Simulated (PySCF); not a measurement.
**CH2Cl2 (SMILES ClCCl): SVWN5/aug-cc-pVDZ**

Aim: the vertical ionisation energy of CH2Cl2 at SVWN5/aug-cc-pVDZ, from 2 runs. Input form: a Python script.

The results are computed with PySCF 2.14.0.

1 further run of the same task is left out (set aside as unsound or not needed).

**The experiment to reproduce.**

From NIST CCCBDB, for the gas: dipole moment 1.6 D.

The results are compared with them further down.

### Step 1. The system as given

CH2Cl2 has 5 atoms, charge 0, and is taken as a singlet. SMILES: `ClCCl`. The shape is that of a PBE0-D4/def2-TZVP optimisation.

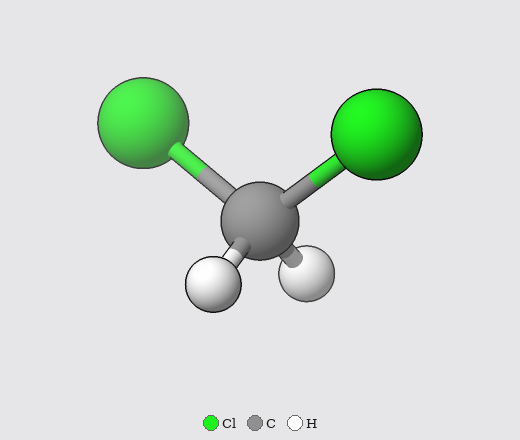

Viewed from a chosen angle; chlorine green, carbon grey, hydrogen white.

### Step 2. The energy at SVWN5/aug-cc-pVDZ

The input, run.py:

```python
# ClCCl
from pyscf import gto, dft

system = gto.Mole()
system.atom = '''
Cl   1.630750  -0.338670   0.265360
C   -0.101090  -0.082670   0.062890
Cl  -0.474220   1.284450  -0.984760
H   -0.525010  -0.976700  -0.384090
H   -0.530410   0.113600   1.040610
'''
system.max_memory = 1860
system.charge = 0
system.verbose = 4
system.basis = 'aug-cc-pvdz'
system.build()

mf = dft.RKS(system)
mf.xc = 'svwn'
mf.conv_tol = 1e-10
mf.grids.level = 5
mf.kernel()
if not mf.converged:
    mf = mf.newton().run(mf.mo_coeff, mf.mo_occ)

energy = mf.e_tot
print('E = %.10f Eh' % energy)
```

Started as:

```
$ OMP_NUM_THREADS=1 python run.py
```

The program printed:

```text
PySCF version 2.14.0

[... 75 lines left out ...]
converged SCF energy = -956.380384329002
E = -956.3803843290 Eh
```

Run time: 9.3 s. Hardware: 1 thread of Arm Neoverse V1, shared host; peak memory 0.32 GiB.

### Step 3. The doublet cation, same level

The input, geometry.xyz:

```xyz
5
CH2Cl2
Cl     1.630750    -0.338670     0.265360
C     -0.101090    -0.082670     0.062890
Cl    -0.474220     1.284450    -0.984760
H     -0.525010    -0.976700    -0.384090
H     -0.530410     0.113600     1.040610
```

The input, input.py:

```python
from pyscf import gto, dft

mol = gto.M(
    atom='geometry.xyz',
    charge=1,
    basis='aug-cc-pvdz',
    spin=1,
    max_memory=1860,
    verbose=3,
)

mf = dft.UKS(mol, xc='svwn')
mf.conv_tol = 1e-10
mf.grids.level = 5
mf.kernel()
if not mf.converged:
    mf = mf.newton().run(mf.mo_coeff, mf.mo_occ)

energy = mf.e_tot
print('E = %.10f Eh' % energy)
```

Started as:

```
$ OMP_NUM_THREADS=1 python input.py
```

The program printed:

```text
WARN: HOMO -0.550556778226083 >= LUMO -0.549603829733976

converged SCF energy = -955.984275604122  <S^2> = 0.75059997  2S+1 = 2.0005999
E = -955.9842756041 Eh
```

It took 17 s on 1 thread of Arm Neoverse V1, shared host; peak memory 0.33 GiB.

### Step 4. Results

At SVWN5/aug-cc-pVDZ:

| quantity | value |
| --- | --- |
| singlet CH2Cl2: total energy | -956.38038 Eh |
| singlet CH2Cl2: dipole moment | 1.63 D |
| singlet CH2Cl2: HOMO energy | -7.41 eV |
| singlet CH2Cl2: LUMO energy | -1.45 eV |
| singlet CH2Cl2: HOMO–LUMO gap | 5.96 eV |
| doublet cation: total energy | -955.98428 Eh |
| doublet cation: HOMO energy (highest over α and β) | -14.41 eV |
| doublet cation: LUMO energy (lowest over α and β) | -14.20 eV |
| doublet cation: ⟨S²⟩ | 0.751 |
| vertical ionisation energy (to the doublet cation) | 10.779 eV |

Removing an electron at fixed nuclei costs 10.78 eV (1040 kJ/mol). −ε(HOMO) before ionisation, 7.41 eV, is 3.37 eV below this ionisation energy. At SVWN5/aug-cc-pVDZ: The measured dipole moment is 1.60 D (NIST CCCBDB); the computed value is 0.03 D (2.1 %) too high. Mulliken charges (doublet cation) run from -0.19 on C2 to +0.45 on Cl1; in a basis this large or diffuse they mean little.
